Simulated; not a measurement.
```cif
data_structure
_symmetry_space_group_name_H-M 'P 1'
_symmetry_Int_Tables_number 1
_cell_length_a 4.9261
_cell_length_b 4.9261
_cell_length_c 4.1217
_cell_angle_alpha 90.000
_cell_angle_beta 90.000
_cell_angle_gamma 120.000
_cell_volume 86.62
loop_
_atom_site_label
_atom_site_type_symbol
_atom_site_fract_x
_atom_site_fract_y
_atom_site_fract_z
_atom_site_occupancy
Sm1 Sm 0.00000 0.00000 0.00000 1
Fe1 Fe 0.33330 0.66670 0.00000 1
Fe2 Fe 0.66660 0.33330 0.00000 1
Fe3 Fe 0.50000 0.00000 0.50000 1
Fe4 Fe 0.50000 0.50000 0.50000 1
Fe5 Fe 0.00000 0.50000 0.50000 1
```

Space group P6/mmm; the SCF solution may not be the lowest one; Hubbard U of 3.75 eV on Sm f only; site moments Sm: +5.4 μB; Fe: −2.0 μB (×3) and −2.3 μB (×2) in one cell of 6 atoms (ferrimagnetic (opposed moments on unlike sites) in this solution); the program warned that a starting moment wasn't kept; spin-polarised.

These are results of an electronic-structure code, DFT, PAW plane waves, PBE+U, not measurements.

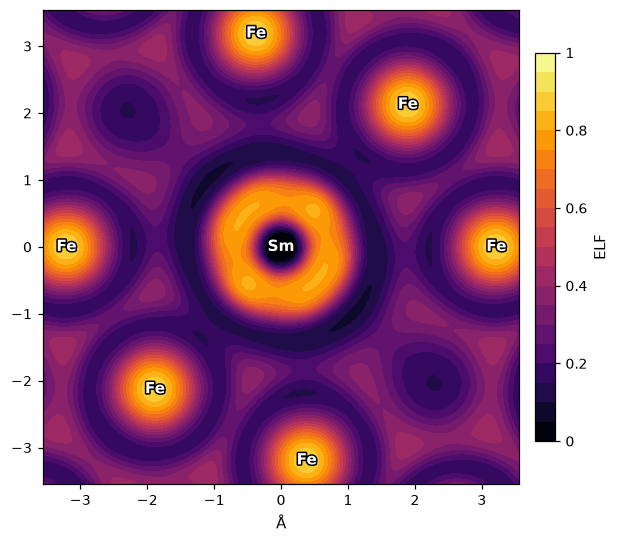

SmFe₅. ELF on the (111) plane of the conventional cell.

> Interpret the plot.

The section cuts through Sm and Fe sites.
Sm–Fe (2.84 Å): the ELF is about 0.15 at the midpoint (no shared electron pair shows on this line).
Fe–Fe (2.50 Å): the ELF is about 0.30 at the midpoint: no localised pair shows between them.
Sm–Fe (3.21 Å): the ELF is about 0.15 at the midpoint: no shared electron pair shows on this line.
The features right at Sm and Fe lie inside the PAW spheres, where the map follows smoothed inner orbitals and isn't to be read closely.

The run behind this (6 atoms in its input) took 7 min of wall time on one thread (processor not recorded). The program was a development build.
